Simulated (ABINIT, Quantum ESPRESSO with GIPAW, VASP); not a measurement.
# LiCl: NMR shieldings from three programs

The database entry behind the starting cell differs from later determinations by our own check (0.1 to 0.3 % short, probably kX units), so it need not match the best structure at ambient conditions.

The same structure and functional (PBE) go through three programs with their own PAW files. All values are calculated, scalar-relativistic and without spin-orbit coupling, include the cores, and leave out the macroscopic shape term.

Space group Fm-3m (No. 225); atoms are numbered in the order of the file.

```xyz
2
Lattice="0.0000 2.5648 2.5648 2.5648 0.0000 2.5648 2.5648 2.5648 0.0000" Properties=species:S:1:pos:R:3 pbc="T T T"
Cl    2.5648    2.5648    2.5648
Li    0.0000    0.0000    0.0000
```

- VASP 6.6.1: LCHIMAG, datasets Cl and Li_sv (PBE 64), 700 eV, mesh 8×8×8
- gipaw.x (a patched development version of Quantum ESPRESSO): pslibrary recipes Cl n and Li sl, 55 Ry, mesh 7×7×7
- ABINIT 10.8.3: converse method at zora 0, JTH 2.0 datasets, 25 Ha, mesh 5×5×5, four shifts

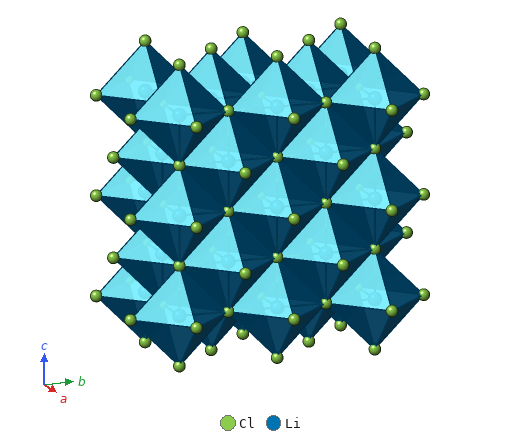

The structure (chlorine green, lithium blue). 1×2×2 conventional cells are drawn. Some periodic images of atoms are drawn too.

Q: What shieldings come out, and where do the programs part?

```
site  like atoms  σ VASP (ppm)  σ gipaw.x (ppm)  σ ABINIT (ppm)  its Chern vector
 Cl1           1         913.7            911.5           912.5           1.7e-09
 Li2           1          80.7             80.6            81.0           1.2e-09
```

VASP and gipaw.x, which both use linear response, differ by +2.3 ppm on Cl1 and by +0.1 ppm on Li2, the extremes here. ABINIT's converse values lie -1.2 ppm (Cl1) and +0.3 ppm (Li2) from VASP's. VASP's shape term for a sphere would add 10.6 ppm to every site.

Wall times in the study that this comes from, which may hold more runs than are used here (PBE, LiCl, 2 atoms), on shared hosts:

| program | run | k-mesh | cutoff | hardware | runs | wall time |
| --- | --- | --- | --- | --- | --- | --- |
| Quantum ESPRESSO's pw.x | SCF | 7×7×7 | 55 Ry | 4 MPI ranks of AMD EPYC 7R43 (Zen 3) | 1 | 6.5 s |
| Quantum ESPRESSO's gipaw.x | NMR shieldings | 7×7×7 | 55 Ry | 4 MPI ranks of AMD EPYC 7R43 (Zen 3) | 1 | 37 s |

Each time is that of one step. Some steps read the files of earlier runs, which need not all be listed here.

[Logs are printed without paths, hosts, clocks, repeated set-up lines and the standing remarks that a program may print on its own settings, such as how far it seeks lower states.]

[Hosts, paths, dates, database ids (printed as entryN), source tags and the programs' standing remarks are cut or masked in the printed files.]

[This study's Quantum ESPRESSO runs used a patched development version (8.0dev).]
